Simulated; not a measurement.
# GaPHS (quartet): correlated methods under varied settings

What do other methods and options give for GaPHS (quartet) at this geometry, and how long do they take?

Method: the settings change from run to run; program: unnamed code, Gaussian basis.

30 further runs of the same task are left out: 3 for a known fault of the program, 10 that didn't finish, 17 set aside as unsound or not needed.

## Step 1: What is computed

The geometry is a PBE0/def2-TZVP stationary point (not a proven minimum) of the parent state, kept for this charge and spin. No spin-orbit coupling is included. The filled d shell of Ga may be among the frozen orbitals whatever the setting's name suggests; the logs give the count.

4 atoms, charge 0, spin multiplicity 4.

Atoms are counted from 1 here; the program's logs count them from 0.

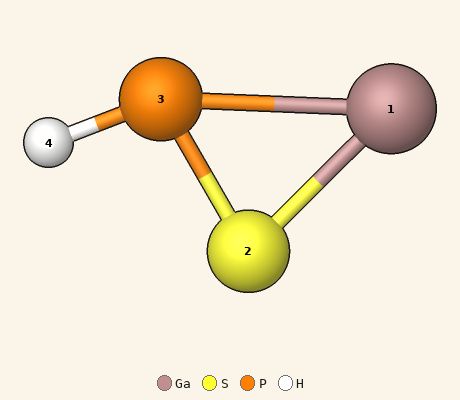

The structure; gallium pink, sulfur yellow, phosphorus orange, hydrogen white; atoms are numbered from 1 in the order of the file.

## Step 2: BCCD on ROHF/cc-pVDZ

Input file in.yaml:

```yaml
crystal:
  periodic: [false, false, false]
  atoms:
    - {symbol: Ga, position_ang: [0.000000, -0.135446, 1.120787]}
    - {symbol: S, position_ang: [0.000000, 1.132131, -0.896746]}
    - {symbol: P, position_ang: [0.000000, -0.846268, -1.500035]}
    - {symbol: H, position_ang: [0.000000, -0.640869, -2.905642]}
basis:
  gaussian: {orbitals: cc-pVDZ}
magnetization: {spin_polarized: false, initial_magnetization: 3}
correlation: {method: bccd, electrons: outside_noble_gas}
accuracy: high
scf: {omitted_lower_state_checks: [cluster_reference]}
```

The run is started by

```sh
dft run in.yaml --threads 1 --pin off --events-out ev --progress --plain --max-ram 2393MiB
```

Output:

```text
Functional definition: HF
  name "HF"
  cite "Fock, Z. Phys. 61, 126 (1930) doi:10.1007/BF01340294"
  parent pbe
  exchange = exact_x
  correlation = 0
these checks for a lower state are left out or cut short: cluster_reference
1472 factors; integrals over basis functions are off by at most 4.4e-9 eV
mean field evaluation 1: about -72434.9844 eV, gradient 9.5e0 eV
mean field evaluation 2: about -72435.0256 eV, gradient 9.5e0 eV
mean field evaluation 4: about -72436.1110 eV, gradient 2.0e0 eV
mean field evaluation 8: about -72436.3648 eV, gradient 7.3e-1 eV
mean field evaluation 16: about -72436.3849 eV, gradient 8.4e-7 eV
mean field evaluation 32: about -72436.5854 eV, gradient 1.1e-7 eV
mean field evaluation 64: about -72434.6268 eV, gradient 4.0e-2 eV
mean field evaluation 96: about -72436.5577 eV, gradient 3.2e-1 eV
mean field evaluation 128: about -72434.6234 eV, gradient 1.3e-3 eV
mean field evaluation 160: about -72436.3849 eV, gradient 1.8e-4 eV
mean field -72436.58538373 eV, -2661.9954135709 hartree, gradient 8.7e-9 eV, S^2 3.750000; 14 other end points of the search recorded, 0 dependent functions left out
24 core orbitals not correlated: weight in the atoms' cores, before any rotation towards them, 0.998 or more for the frozen orbitals, at most 0.003 for the correlated occupied ones
reference -72436.58538373 eV, -2661.9954135709 hartree; 9, 6 occupied and 35, 38 virtual orbitals, 1472 factors
second order -7.20545816 eV of doubles, -0.11278320 eV of singles
cycle   1  -7.91112570 eV  change   -5.9e-1 eV  update   9.4e-2
cycle   2  -8.19213851 eV  change   -2.8e-1 eV  update   4.0e-2
cycle   3  -8.27256863 eV  change   -8.0e-2 eV  update   2.9e-2
cycle   4  -8.26716862 eV  change    5.4e-3 eV  update   1.6e-2
cycle   5  -8.26208443 eV  change    5.1e-3 eV  update   9.5e-3
cycle   6  -8.26082345 eV  change    1.3e-3 eV  update   4.6e-3
cycle   7  -8.26293166 eV  change   -2.1e-3 eV  update   2.5e-3
cycle   8  -8.26409228 eV  change   -1.2e-3 eV  update   1.4e-3
cycle   9  -8.26420202 eV  change   -1.1e-4 eV  update   7.1e-4
cycle  10  -8.26424987 eV  change   -4.8e-5 eV  update   2.6e-4
cycle  11  -8.26429219 eV  change   -4.2e-5 eV  update   9.7e-5
cycle  12  -8.26432094 eV  change   -2.9e-5 eV  update   4.6e-5
cycle  13  -8.26431459 eV  change    6.3e-6 eV  update   2.0e-5
cycle  14  -8.26430922 eV  change    5.4e-6 eV  update   7.1e-6
cycle  15  -8.26430632 eV  change    2.9e-6 eV  update   2.9e-6
cycle  16  -8.26430643 eV  change   -1.1e-7 eV  update   9.3e-7
cycle  17  -8.26430641 eV  change    2.1e-8 eV  update   4.0e-7
cycle  18  -8.26430665 eV  change   -2.4e-7 eV  update   1.8e-7
cycle  19  -8.26430667 eV  change   -2.2e-8 eV  update   8.6e-8
cycle  20  -8.26430668 eV  change   -1.1e-8 eV  update   5.1e-8
cycle  21  -8.26430668 eV  change    2.6e-9 eV  update   3.0e-8
cycle  22  -8.26430659 eV  change    9.5e-8 eV  update   1.0e-7
cycle  23  -8.26430658 eV  change    7.4e-9 eV  update   3.9e-8
cycle  24  -8.26430657 eV  change    3.9e-9 eV  update   2.4e-8
cycle  25  -8.26430657 eV  change    6.5e-9 eV  update   1.5e-8
cycle  26  -8.26430657 eV  change    1.4e-9 eV  update   7.5e-9
cycle  27  -8.26430657 eV  change  -2.3e-10 eV  update   3.4e-9
cycle  28  -8.26430657 eV  change   1.5e-10 eV  update   1.3e-9
Total energy: -72444.84969029 eV, -2662.2991212354 hartree
Checks for a lower state left out: cluster_reference
```

Wall time 21 s (1 thread of Arm Neoverse V2, shared host); peak memory 0.31 GiB.

From the report: correlation -8.2643 eV; largest double amplitude 0.04.

## Step 3: MP2 on UHF/cc-pVDZ

Input file in.yaml:

```yaml
crystal:
  periodic: [false, false, false]
  atoms:
    - {symbol: Ga, position_ang: [0.000000, -0.135446, 1.120787]}
    - {symbol: S, position_ang: [0.000000, 1.132131, -0.896746]}
    - {symbol: P, position_ang: [0.000000, -0.846268, -1.500035]}
    - {symbol: H, position_ang: [0.000000, -0.640869, -2.905642]}
basis:
  gaussian: {orbitals: cc-pVDZ}
magnetization: {spin_polarized: true, initial_magnetization: 3}
hamiltonian: {pseudopotentials: {relativity: none}}
correlation: {method: mp2, electrons: outside_noble_gas}
output: {forces: true}
```

The command is unchanged.

Output:

```text
Functional definition: HF
  name "HF"
  cite "Fock, Z. Phys. 61, 126 (1930) doi:10.1007/BF01340294"
  parent pbe
  exchange = exact_x
  correlation = 0
753 factors; integrals over basis functions are off by at most 1.1e-3 eV
mean field evaluation 1: about -72434.7107 eV, gradient 9.1e0 eV
mean field evaluation 2: about -72434.7532 eV, gradient 9.1e0 eV
mean field evaluation 4: about -72436.2706 eV, gradient 2.4e0 eV
mean field evaluation 8: about -72436.6154 eV, gradient 4.0e-1 eV
mean field evaluation 16: about -72436.6355 eV, gradient 2.3e-6 eV
mean field evaluation 32: about -72436.8238 eV, gradient 1.6e-6 eV
mean field evaluation 64: about -72435.7128 eV, gradient 1.9e0 eV
mean field evaluation 96: about -72436.8086 eV, gradient 9.3e-1 eV
mean field evaluation 128: about -72436.8229 eV, gradient 1.9e-1 eV
mean field -72436.82378445 eV, -2662.0041746359 hartree, gradient 1.3e-6 eV, S^2 3.790382; 14 other end points of the search recorded, 0 dependent functions left out
24 core orbitals not correlated: weight in the atoms' cores, before any rotation towards them, 0.998 or more for the frozen orbitals, at most 0.004 for the correlated occupied ones
reference -72436.82378445 eV, -2662.0041746359 hartree; 9, 6 occupied and 35, 38 virtual orbitals, 753 factors
second order -7.07039508 eV of doubles, -0.00000000 eV of singles
the calculation of the forces begins
mean field evaluation 160: about -72436.8238 eV, gradient 1.3e-6 eV
Total energy: -72443.89417953 eV, -2662.2640068626 hartree
Atom 0 at     0.000000    -0.135446     1.120787 Å, force    -0.000000     0.426593    -0.154823 eV/Å
Atom 1 at     0.000000     1.132131    -0.896746 Å, force     0.000000     0.437789     0.738870 eV/Å
Atom 2 at     0.000000    -0.846268    -1.500035 Å, force     0.000000    -0.903754    -0.462667 eV/Å
Atom 3 at     0.000000    -0.640869    -2.905642 Å, force    -0.000000     0.039372    -0.121379 eV/Å
Dipole moment:    -0.000000    -0.080286     0.063818 e Å
```

Run time: 16 s. Hardware: 1 thread of Arm Neoverse V2, shared host.

From the report: ⟨S²⟩ of the determinant 3.790 (pure quartet: 3.75).

## Step 4: HF/cc-pVDZ

Changes to in.yaml since step 3:

```diff
@@ -8,6 +8,5 @@
 basis:
-  gaussian: {orbitals: cc-pVDZ}
+  gaussian: {orbitals: cc-pVDZ, point_charges: [{charge: -0.50, position_ang: [2.982, -0.456, 0.402]}]}
 magnetization: {spin_polarized: true, initial_magnetization: 3}
-hamiltonian: {pseudopotentials: {relativity: none}}
-correlation: {method: mp2, electrons: outside_noble_gas}
-output: {forces: true}
+hamiltonian: {xc: hf}
+output: {forces: true, orbitals: {seedname: orbitals}}
```

The command is unchanged.

Output:

```text
Functional definition: HF
  name "HF"
  cite "Fock, Z. Phys. 61, 126 (1930) doi:10.1007/BF01340294"
  parent pbe
  exchange = exact_x
  correlation = 0
753 factors; integrals over basis functions are off by at most 1.1e-3 eV
mean field evaluation 1: about -72434.8791 eV, gradient 9.6e0 eV
mean field evaluation 2: about -72434.9221 eV, gradient 9.6e0 eV
mean field evaluation 4: about -72436.5838 eV, gradient 2.5e0 eV
mean field evaluation 8: about -72436.9544 eV, gradient 4.1e-1 eV
mean field evaluation 16: about -72436.9793 eV, gradient 1.7e-5 eV
mean field evaluation 32: about -72436.9072 eV, gradient 2.5e-1 eV
mean field evaluation 64: about -72435.2934 eV, gradient 7.0e-1 eV
mean field evaluation 96: about -72436.7569 eV, gradient 1.4e0 eV
mean field evaluation 128: about -72436.9793 eV, gradient 4.8e-5 eV
mean field -72436.97926622 eV, -2662.0098884854 hartree, gradient 9.0e-6 eV, S^2 3.791320; 3 other end points of the search recorded, 0 dependent functions left out
the calculation of the forces begins
reference -72436.97926622 eV, -2662.0098884854 hartree; 33, 30 occupied and 35, 38 virtual orbitals, 753 factors
Total energy: -72436.97926622 eV, -2662.0098884854 hartree
Atom 0 at     0.000000    -0.135446     1.120787 Å, force     0.537800     1.256205     0.483172 eV/Å
Atom 1 at     0.000000     1.132131    -0.896746 Å, force    -0.179227    -0.025251     1.389174 eV/Å
Atom 2 at     0.000000    -0.846268    -1.500035 Å, force    -0.132792    -1.331768    -1.494995 eV/Å
Atom 3 at     0.000000    -0.640869    -2.905642 Å, force     0.133529     0.129353    -0.521631 eV/Å
Dipole moment:     0.214904    -0.305738     0.273910 e Å
```

Wall time 6.5 s (1 thread of Arm Neoverse V2, shared host).

From the report: ⟨S²⟩ of the determinant 3.791 (pure quartet: 3.75).

## Step 5: MP2 on UHF/6-31G

Changes to in.yaml since step 4:

```diff
@@ -8,5 +8,4 @@
 basis:
-  gaussian: {orbitals: cc-pVDZ, point_charges: [{charge: -0.50, position_ang: [2.982, -0.456, 0.402]}]}
+  gaussian: {orbitals: 6-31G, fitting: {mean_field: def2-universal-jkfit}}
 magnetization: {spin_polarized: true, initial_magnetization: 3}
-hamiltonian: {xc: hf}
-output: {forces: true, orbitals: {seedname: orbitals}}
+correlation: {method: mp2, electrons: valence}
```

Launched as before.

Output:

```text
Functional definition: HF
  name "HF"
  cite "Fock, Z. Phys. 61, 126 (1930) doi:10.1007/BF01340294"
  parent pbe
  exchange = exact_x
  correlation = 0
540 factors; integrals over basis functions are off by at most 8.6e-2 eV
mean field evaluation 1: about -72423.5940 eV, gradient 7.8e0 eV
mean field evaluation 2: about -72424.6516 eV, gradient 3.8e0 eV
mean field evaluation 4: about -72425.0762 eV, gradient 1.3e0 eV
mean field evaluation 8: about -72425.2424 eV, gradient 1.8e-1 eV
mean field evaluation 16: about -72425.5661 eV, gradient 5.3e-2 eV
mean field evaluation 32: about -72425.5034 eV, gradient 2.1e0 eV
mean field -72425.56619169 eV, -2661.5904657328 hartree, gradient 2.6e-6 eV, S^2 3.774455; 7 other end points of the search recorded, 0 dependent functions left out
19 core orbitals not correlated: weight in the atoms' cores, before any rotation towards them, 1.000 or more for the frozen orbitals, at most 0.000 for the correlated occupied ones
reference -72425.56619169 eV, -2661.5904657328 hartree; 14, 11 occupied and 24, 27 virtual orbitals, 540 factors
second order -7.63338166 eV of doubles, -0.00000000 eV of singles
Total energy: -72433.19957336 eV, -2661.8709873348 hartree
```

Wall time 4 s (1 thread of Arm Neoverse V2, shared host).

From the report: ⟨S²⟩ of the determinant 3.774 (pure quartet: 3.75).

## Step 6: HF/cc-pVDZ

Changes to in.yaml since step 5:

```diff
@@ -8,4 +8,6 @@
 basis:
-  gaussian: {orbitals: 6-31G, fitting: {mean_field: def2-universal-jkfit}}
+  gaussian: {orbitals: cc-pVDZ}
 magnetization: {spin_polarized: true, initial_magnetization: 3}
-correlation: {method: mp2, electrons: valence}
+hamiltonian: {xc: hf}
+accuracy: high
+output: {orbitals: {seedname: orbitals}}
```

Same command.

Output:

```text
Functional definition: HF
  name "HF"
  cite "Fock, Z. Phys. 61, 126 (1930) doi:10.1007/BF01340294"
  parent pbe
  exchange = exact_x
  correlation = 0
1472 factors; integrals over basis functions are off by at most 4.4e-9 eV
mean field evaluation 1: about -72434.7085 eV, gradient 9.1e0 eV
mean field evaluation 2: about -72434.7519 eV, gradient 9.1e0 eV
mean field evaluation 4: about -72436.2705 eV, gradient 2.4e0 eV
mean field evaluation 8: about -72436.6158 eV, gradient 4.1e-1 eV
mean field evaluation 16: about -72436.6358 eV, gradient 1.5e-8 eV
mean field evaluation 32: about -72436.8240 eV, gradient 1.7e-5 eV
mean field evaluation 64: about -72436.6351 eV, gradient 1.4e-1 eV
mean field evaluation 96: about -72434.4895 eV, gradient 4.2e0 eV
mean field evaluation 128: about -72436.6358 eV, gradient 2.1e-4 eV
mean field -72436.82402887 eV, -2662.0041836182 hartree, gradient 1.5e-8 eV, S^2 3.790383; 3 other end points of the search recorded, 0 dependent functions left out
reference -72436.82402887 eV, -2662.0041836182 hartree; 33, 30 occupied and 35, 38 virtual orbitals, 1472 factors
Total energy: -72436.82402887 eV, -2662.0041836182 hartree
```

Run time: 12 s. Hardware: 1 thread of Arm Neoverse V2, shared host; peak memory 0.33 GiB.

From the report: ⟨S²⟩ of the determinant 3.790 (pure quartet: 3.75).

## Step 7: MP2 on ROHF/cc-pVDZ

Changes to in.yaml since step 6:

```diff
@@ -9,5 +9,4 @@
   gaussian: {orbitals: cc-pVDZ}
-magnetization: {spin_polarized: true, initial_magnetization: 3}
-hamiltonian: {xc: hf}
-accuracy: high
-output: {orbitals: {seedname: orbitals}}
+magnetization: {spin_polarized: false, initial_magnetization: 3}
+hamiltonian: {pseudopotentials: {relativity: scalar}}
+correlation: {method: mp2, electrons: valence}
```

The command is unchanged.

Output:

```text
Functional definition: HF
  name "HF"
  cite "Fock, Z. Phys. 61, 126 (1930) doi:10.1007/BF01340294"
  parent pbe
  exchange = exact_x
  correlation = 0
754 factors; integrals over basis functions are off by at most 1.1e-3 eV
mean field evaluation 1: about -72890.1560 eV, gradient 9.4e0 eV
mean field evaluation 2: about -72890.1760 eV, gradient 9.4e0 eV
mean field evaluation 4: about -72891.2207 eV, gradient 1.9e0 eV
mean field evaluation 8: about -72891.4373 eV, gradient 8.5e-1 eV
mean field evaluation 16: about -72891.4800 eV, gradient 1.7e-2 eV
mean field evaluation 32: about -72891.4956 eV, gradient 3.3e-1 eV
mean field evaluation 64: about -72891.4800 eV, gradient 3.1e-3 eV
mean field evaluation 96: about -72891.4765 eV, gradient 3.1e-1 eV
mean field evaluation 128: about -72891.5157 eV, gradient 8.6e-1 eV
mean field evaluation 160: about -72890.1555 eV, gradient 9.4e0 eV
mean field -72891.67060367 eV, -2678.7194869361 hartree, gradient 1.1e-6 eV, S^2 3.750000; 14 other end points of the search recorded, 0 dependent functions left out
mean field evaluation 192: about -72891.4040 eV, gradient 2.3e0 eV
mean field evaluation 224: about -72891.9121 eV, gradient 9.3e-1 eV
mean field evaluation 256: about -72890.7527 eV, gradient 2.0e0 eV
19 core orbitals not correlated: weight in the atoms' cores, before any rotation towards them, 1.000 or more for the frozen orbitals, at most 0.000 for the correlated occupied ones
reference -72891.67060367 eV, -2678.7194869361 hartree; 14, 11 occupied and 35, 38 virtual orbitals, 754 factors
second order -7.67945340 eV of doubles, -0.12944553 eV of singles
Total energy: -72899.47950260 eV, -2679.0064586788 hartree
Relativity: scalar
```

Wall time 20 s (1 thread of Arm Neoverse V2, shared host).

## Step 8: CCSD on ROHF/cc-pVDZ

Changes to in.yaml since step 7:

```diff
@@ -10,3 +10,3 @@
 magnetization: {spin_polarized: false, initial_magnetization: 3}
-hamiltonian: {pseudopotentials: {relativity: scalar}}
-correlation: {method: mp2, electrons: valence}
+correlation: {method: ccsd, electrons: valence}
+scf: {lower_state_search: light}
```

Same command.

Output:

```text
Functional definition: HF
  name "HF"
  cite "Fock, Z. Phys. 61, 126 (1930) doi:10.1007/BF01340294"
  parent pbe
  exchange = exact_x
  correlation = 0
753 factors; integrals over basis functions are off by at most 1.1e-3 eV
mean field evaluation 1: about -72434.9862 eV, gradient 9.5e0 eV
mean field evaluation 2: about -72435.0268 eV, gradient 9.5e0 eV
mean field evaluation 4: about -72436.1106 eV, gradient 2.0e0 eV
mean field evaluation 8: about -72436.3646 eV, gradient 7.3e-1 eV
mean field evaluation 16: about -72436.3846 eV, gradient 1.8e-6 eV
mean field evaluation 32: about -72436.5851 eV, gradient 2.1e-6 eV
mean field evaluation 64: about -72434.8062 eV, gradient 3.2e-2 eV
mean field evaluation 96: about -72434.7185 eV, gradient 8.1e-1 eV
mean field evaluation 128: about -72434.8074 eV, gradient 4.5e-4 eV
mean field evaluation 160: about -72430.9668 eV, gradient 1.9e1 eV
mean field evaluation 192: about -72436.3846 eV, gradient 3.2e-3 eV
mean field evaluation 224: about -72434.7941 eV, gradient 1.7e-4 eV
mean field evaluation 256: about -72434.3924 eV, gradient 2.5e0 eV
mean field evaluation 288: about -72432.9792 eV, gradient 7.4e0 eV
mean field evaluation 320: about -72432.7830 eV, gradient 2.4e0 eV
mean field evaluation 352: about -72432.3071 eV, gradient 8.1e-2 eV
mean field evaluation 384: about -72433.8280 eV, gradient 1.4e1 eV
mean field evaluation 416: about -72434.2316 eV, gradient 1.7e0 eV
mean field evaluation 448: about -72434.7911 eV, gradient 6.3e-1 eV
mean field evaluation 480: about -72434.7232 eV, gradient 2.1e0 eV
mean field evaluation 512: about -72434.6230 eV, gradient 3.5e-2 eV
mean field evaluation 544: about -72434.1731 eV, gradient 7.5e-1 eV
mean field evaluation 576: about -72433.9498 eV, gradient 4.6e-1 eV
mean field evaluation 608: about -72433.2189 eV, gradient 1.0e0 eV
mean field evaluation 640: about -72436.3458 eV, gradient 1.5e-1 eV
mean field evaluation 672: about -72436.5851 eV, gradient 5.8e-4 eV
mean field evaluation 704: about -72434.9731 eV, gradient 2.3e0 eV
mean field evaluation 736: about -72434.2566 eV, gradient 5.2e0 eV
mean field evaluation 768: about -72434.7633 eV, gradient 1.8e-1 eV
mean field -72436.58513937 eV, -2661.9954045909 hartree, gradient 9.5e-7 eV, S^2 3.750000; 19 other end points of the search recorded, 0 dependent functions left out
mean field evaluation 800: about -72436.6486 eV, gradient 3.5e-1 eV
mean field evaluation 832: about -72435.1038 eV, gradient 1.7e0 eV
mean field evaluation 864: about -72435.2428 eV, gradient 3.1e0 eV
determinant -72436.58513937 eV, -2661.9954045909 hartree, with singles and doubles -72445.33560974 eV, -2662.3169784456 hartree
determinant -72436.38462396 eV, -2661.9880357857 hartree, with singles and doubles -72445.17873218 eV, -2662.3112133019 hartree
determinant -72434.80740534 eV, -2661.9300740704 hartree, with singles and doubles -72443.52676973 eV, -2662.2505048014 hartree
determinant -72434.79406519 eV, -2661.9295838290 hartree, with singles and doubles -72443.99928979 eV, -2662.2678695936 hartree
determinant -72434.62315057 eV, -2661.9233028325 hartree, with singles and doubles -72443.42720181 eV, -2662.2468457479 hartree
determinant -72434.16748876 eV, -2661.9065575700 hartree, with singles and doubles -72443.18601656 eV, -2662.2379823535 hartree
determinant -72433.95531623 eV, -2661.8987603732 hartree, with singles and doubles -72442.94411529 eV, -2662.2290926458 hartree
determinant -72433.30980002 eV, -2661.8750380899 hartree, with singles and doubles -72442.14353991 eV, -2662.1996720433 hartree
determinant -72433.29505163 eV, -2661.8744960966 hartree, with singles and doubles -72442.16991479 eV, -2662.2006413022 hartree
determinant -72436.58513937 eV, -2661.9954045909 hartree, with singles and doubles -72445.34081671 eV, -2662.3171697984 hartree
determinant -72436.38462396 eV, -2661.9880357857 hartree, with singles and doubles -72445.18769729 eV, -2662.3115427636 hartree
19 core orbitals not correlated: weight in the atoms' cores, before any rotation towards them, 1.000 or more for the frozen orbitals, at most 0.000 for the correlated occupied ones
reference -72436.58513937 eV, -2661.9954045909 hartree; 14, 11 occupied and 35, 38 virtual orbitals, 753 factors
second order -7.65480951 eV of doubles, -0.12389999 eV of singles
cycle   1  -8.75567913 eV  change   -1.8e-6 eV  update   2.3e-6
Total energy: -72445.34081850 eV, -2662.3171698641 hartree
```

Wall time 61 s (1 thread of Arm Neoverse V2, shared host); peak memory 0.25 GiB.

From the report: correlation -8.7557 eV; T1 0.031; largest double amplitude 0.04.

(Part 1 of 2 ends here.)
